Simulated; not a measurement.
# The self-interstitial B_i (4-fold void) in BP (F-43m) at charge +3, part 2 of 2

Wanted: the geometry of B_i (4-fold void) at charge +3 in BP (F-43m), and the states that it brings. We take a cell of 54 host atoms with 1 B put in.

Plane-wave PAW DFT, r2SCAN; relaxation and single points of a defect supercell at fixed charge in a uniform background.

So far: The starting structure; Relaxing the atoms, r2SCAN.

### Step 3. Levels and charges at this geometry

Level of this step: plane-wave PAW DFT, r2SCAN; single point of a charged defect supercell on the structure relaxed with r2SCAN.

This run also reports how far each state near the gap is spread.

File qp3.point/input.yaml:

```yaml
crystal:
  checkpoint: "../qp3.relax.run"
  host: checkpoint
total_charge: 3
basis:
  ecutwfc: 500
  xc_grid: 2
hamiltonian:
  xc: r2scan
kpoints:
  mp_grid: { grid: [2, 2, 2], shift: [0.5, 0.5, 0.5] }
scf:
  occupations: { method: fixed }
  max_iter: 100
output:
  forces: true
  eigenvalues: true
  charged_corrections:
    epsilon: 9.31
    static_epsilon: 9.42
    defect_position: [0.75, 0.083333, 0.75]
  eigenstates: { localisation: true }
  populations: true
  band_densities: [{ bands: [v1, v1] }, { bands: [c1, c1] }]
  write_density: true
  write_potential: true
  volumetric_format: npy
checkpoint:
  read: "../qp3.relax.run"
  write: "../qp3.point.run"
  compress: false
  write_wavefunctions: false
  write_every: 100000
```

Command:

```
dft run input.yaml --threads 4 --pin off --max-ram 7536MiB --backend cpu --events-out ev --progress --plain --runs-dir out
```

Numbers of over 12 decimals in the logs are rounded to 6 here.

Output:

```text
[...]
crystal.checkpoint: the structure is that of <dir>, a `relax` run, at its step 8: its result, under r2scan at a charge of 3 e; 55 atoms read, 0 with a starting moment; crystal.structure_sha256 for this input is
[...]
Crystal: 55 atoms, lattice volume = 630.197 Å³
Basis set: ecut = 500 eV, 16049 PW (Γ), exchange–correlation on 144×144×144 points (8 copies of the dense FFT grid, shifted against one another)
Bands: 163, of which v1, the nominal top of the filled ones, is band 108 counted from 1 (107 counted from 0)
Symmetry: 1 space group operations
[...]
k-points: 4 of 8 (time reversal used)
[...]
SCF iter   1: F=—  HF=-24930.004500 eV  |F-HF|=—  |Δ(HF+E_count)|=         —  Δρ=2.29e-6  dr2=2.13e-8  dr2_τ=3.15e-10  ethr=3.12e-11  ⟨swp⟩=3.0  Hψ=1524  notcnv=0
[...]
SCF iter   2: F=-24930.004500 eV  HF=-24930.004500 eV  |F-HF|=4.19e-9  |Δ(HF+E_count)|=   6.83e-9  Δρ=1.42e-6  dr2=8.35e-9  dr2_τ=7.42e-11  ethr=9.86e-12  ⟨swp⟩=8.2  Hψ=3045  notcnv=0
SCF 1 converged in 2 iterations: F = -24930.004500 eV  dr2 = 8.35e-9
[...]
SCF converged after 2 iterations
Free energy (F): -24930.004500 eV
[...]
Internal energy: -24930.004500 eV  (E = F + TS)
E sigma→0 (E₀):  -24930.004500 eV
Fermi energy:    9.123576 eV
[...]
--- Forces (eV/Å), atoms counted from 1 ---
  atom   1  B     -0.00381983    -0.00104336    -0.00602566
  atom   2  P      0.00525816    -0.00010212     0.00632099
  [... 2 atoms left out ...]
  atom   5  B      0.00295744    -0.00214584     0.00690188
  [... 16 atoms left out ...]
  atom  22  P      0.00971955    -0.00128969     0.00935921
  [... 1 atom left out ...]
  atom  24  P      0.00386354     0.00563253    -0.00204866
  [... 11 atoms left out ...]
  atom  36  P      0.00508795     0.00227702     0.00166541
  atom  37  B     -0.00112553    -0.00705364     0.00796972
  [... 2 atoms left out ...]
  atom  40  P     -0.00392085     0.00533369     0.00356185
  atom  41  B      0.00232576    -0.00064781    -0.00889969
  [... 5 atoms left out ...]
  atom  47  B     -0.00133825    -0.00544566    -0.00404331
  [... 4 atoms left out ...]
  atom  52  P      0.00047183     0.00581434     0.00739323
  [... 2 atoms left out ...]
  atom  55  B     -0.01716595    -0.00425974    -0.01157842
  max |Σ_I F_I| component: 3.22e-4 eV/Å
--- Charged-cell corrections in eV (Makov–Payne, q = +3.000 e, ε = 9.310 of the electrons, 9.420 with the ions) ---
[...]
E_corr1          = +2.344744  (monopole, q²α_M/2εL)
  F Makov-Payne    = n/a  (the rows are of the electrons' constant alone; dft place-levels tells what screens the charge)
[...]
--- Band table (eV) ---
[...]
[... further k-points left out ...]
--- Löwdin populations: 55 sites ---
  site symbol       q [e]
     0      B      3.6526
     1      P      4.1954
  [... 2 atoms left out ...]
     4      B      3.6128
  [... 16 atoms left out ...]
    21      P      4.1198
  [... 1 atom left out ...]
    23      P      4.1177
  [... 11 atoms left out ...]
    35      P      4.1220
    36      B      3.6143
  [... 2 atoms left out ...]
    39      P      4.1183
    40      B      3.6144
  [... 5 atoms left out ...]
    46      B      3.6108
  [... 4 atoms left out ...]
    51      P      4.1229
  [... 2 atoms left out ...]
    54      B      2.8661
  spilling = 0.008620 (of n_electrons = 216.000000)
--- Band densities, each state counted as filled ---
  window                                       electrons  max residual (eV)  cut levels
  bands: [v1, v1]                               2.000000             1.6e-9           0
  bands: [c1, c1]                               2.000000             2.7e-4           0
```

Wall time 22 s (4 threads of Arm Neoverse V2, shared host); peak memory 2.6 GiB; 87 s of CPU time.

States next to the filling edge at the first k-point, on the run's own zero (eigenstates.tsv). The participation number counts the atoms that a state is spread over, of 55; bands count from 0.

| spin | band | energy (eV) | occupation | participation | largest share on | share |
| --- | --- | --- | --- | --- | --- | --- |
| both | 102 | 7.882 | 2.00 | 45.4 | P4 | 0.03 |
| both | 103 | 8.165 | 2.00 | 52.6 | B43 | 0.03 |
| both | 104 | 8.217 | 2.00 | 52.6 | B33 | 0.02 |
| both | 105 | 8.338 | 2.00 | 51.4 | B33 | 0.03 |
| both | 106 | 9.086 | 2.00 | 16.6 | B55 | 0.20 |
| both | 107 | 9.124 | 2.00 | 52.5 | B15 | 0.03 |
| both | 108 | 9.192 | 0.00 | 53.3 | B31 | 0.03 |
| both | 109 | 10.909 | 0.00 | 19.3 | B55 | 0.17 |
| both | 110 | 11.116 | 0.00 | 46.7 | P24 | 0.05 |
| both | 111 | 11.129 | 0.00 | 47.9 | P54 | 0.05 |
| both | 112 | 11.291 | 0.00 | 47.5 | B55 | 0.04 |

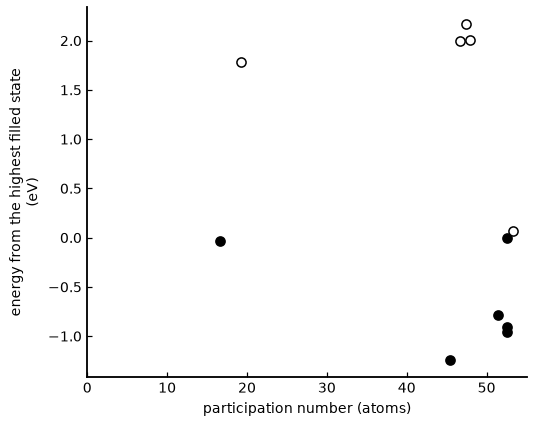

States next to the filling edge at the first k-point: energy against spread. Filled marks are occupied, open marks empty.

Under r2SCAN at the first k-point of a 2×2×2 shifted mesh, the highest filled state is spread over 53 of 55 atoms, and the lowest empty one, 0.07 eV above it, is spread over 53 of 55 atoms.

Löwdin populations of the atoms near the centre, and their excess over far atoms of the same element, which can also hold differences between inequivalent host sites (the log counts sites from 0):

| atom | distance from the centre (Å) | electrons | excess |
| --- | --- | --- | --- |
| B55 | 0.02 | 2.866 | -0.789 |
| B37 | 1.91 | 3.614 | -0.041 |
| B5 | 1.93 | 3.613 | -0.042 |
| B41 | 1.93 | 3.614 | -0.040 |
| B47 | 1.95 | 3.611 | -0.044 |
| P52 | 2.33 | 4.123 | -0.071 |
| P22 | 2.33 | 4.120 | -0.074 |
| P40 | 2.34 | 4.118 | -0.075 |

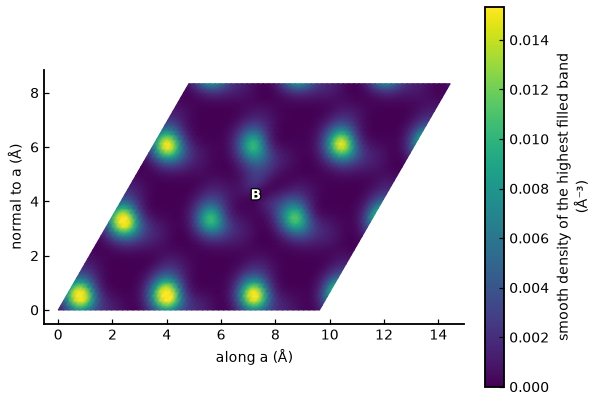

Smooth density of the highest filled band in the ac plane at fractional y = 0.083, through the centre, with atoms of B within 0.45 Å of it.

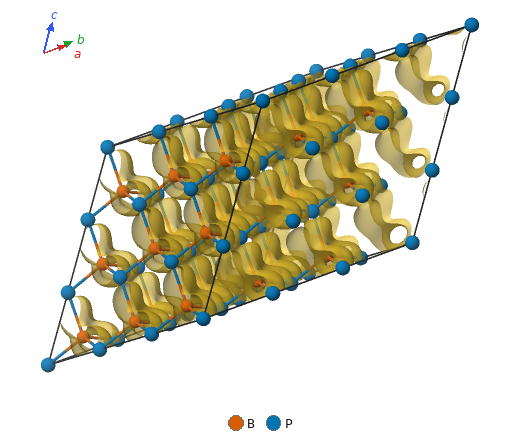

Surface of smooth density of the highest filled band = 0.0047 Å⁻³, which holds about 70 % of the integral of its size. Bonds to atoms that aren't drawn are left out.

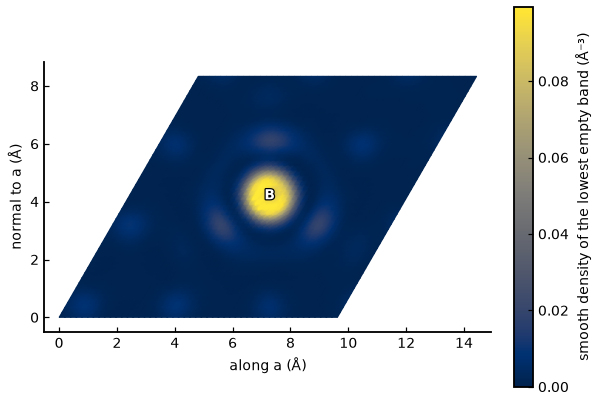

Smooth density of the lowest empty band in the ac plane at fractional y = 0.083, through the centre, with atoms of B within 0.45 Å of it.

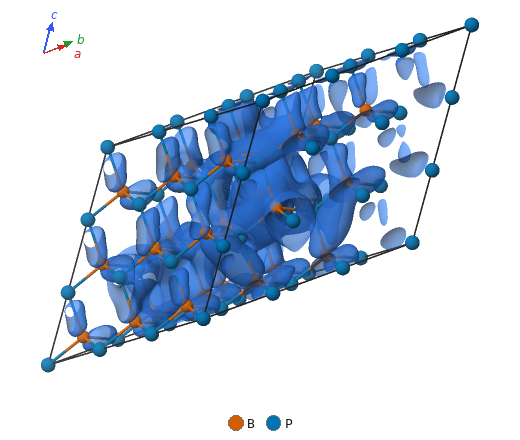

Surface of smooth density of the lowest empty band = 0.0037 Å⁻³, which holds about 70 % of the integral of its size. Bonds to atoms that aren't drawn are left out.

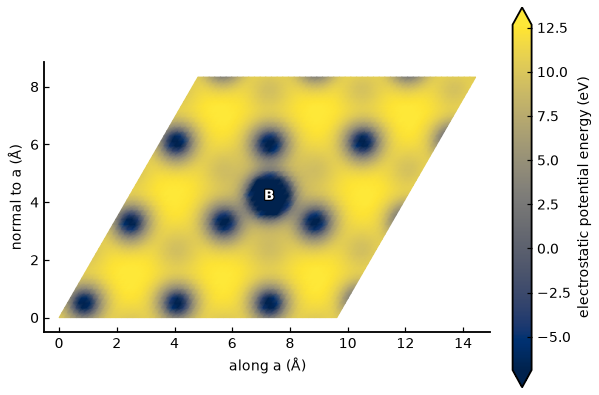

Electrostatic potential energy in the ac plane at fractional y = 0.083, through the centre, with atoms of B within 0.45 Å of it. With pseudopotentials it is smooth inside the atoms' cores, unlike the true potential.

From the caveats of place-levels on the r2SCAN run of this state at a 2×2×2 shifted mesh, each cut to its opening words:

- charge +3: it parts from the run at its places by a charge that spreads by about 2 Å along one vector (1.4 Å or more is wide), by its potential at epsilon 9.31, taken for [...]
- charge +3: a band-filling correction moves a carrier to the host's band edge, which changes its energy by -1.147 eV
- charge +3: its alignment with the host at atomic sites is doubtful: the mean over the far sites moves by -0.0632 eV from their farther parts to their nearer, more than [...]

### Step 4. Summary of results

| Item | Value |
| --- | --- |
| charge | +3 |
| total moment | none, the run has no spin polarisation |
| energy gained in the first finished relaxation of this state as set up | 2.02 eV, from the start as set up |
| largest displacement from the places given at the start | 0.07 Å |
| neighbours of B55 | B 1.91, B 1.93, B 1.93, B 1.95, P 2.32, P 2.33, P 2.33, P 2.34, P 2.34, P 2.35 Å |
| highest filled state at the first k-point | spread over 53 of 55 atoms |
| lowest empty state at the first k-point | 0.07 eV above it, spread over 53 of 55 atoms |

At charge +3 the cell relaxes by 2.02 eV from its start (a figure that depends in part on that start) in its first finished relaxation; after the last one (r2SCAN) atoms stand up to 0.07 Å from the places given at the start; at the first k-point the highest filled state is spread over 53 of 55 atoms and the lowest empty one lies 0.07 eV above it. place-levels (r2SCAN) holds charge +3 at 0 μB (lowest) and 2 μB (0.26 eV over the lowest), and puts (+3/+2) at 0.00 eV (with band filling) above the valence top, with a gap of 1.41 eV. The energy fell by 2.021 eV from the randomly displaced start; against the sites as typed, P54 ends farthest off, by 0.07 Å, once the mean shift is taken out. Against a neutral run at the same places, place-levels reads the difference in charge as wide (2.01 Å where it is widest against the cell, wide from 1.36 Å); the carrier so read can be that of either run. Under r2SCAN at a 2×2×2 shifted mesh, the place-levels run that reads this state adds a band-filling term of -1.15 eV, which it does where it finds carriers beyond a band edge of the host. Limits: r2SCAN makes the gap too small and tends to spread out bound carriers.

[Logs are printed without paths, hosts, clocks, repeated set-up lines and the standing remarks that a program may print on its own settings, such as how far it seeks lower states.]

[Hosts, paths, dates, database ids (printed as entryN), source tags and the programs' standing remarks are cut or masked in the printed files.]

[A defect's name tells the site on which it was built; relaxed atoms can leave that site.]

[For some hosts the program warned that the k-mesh of the response run may be too coarse for force constants and the static dielectric constant; such warnings are not shown here.]
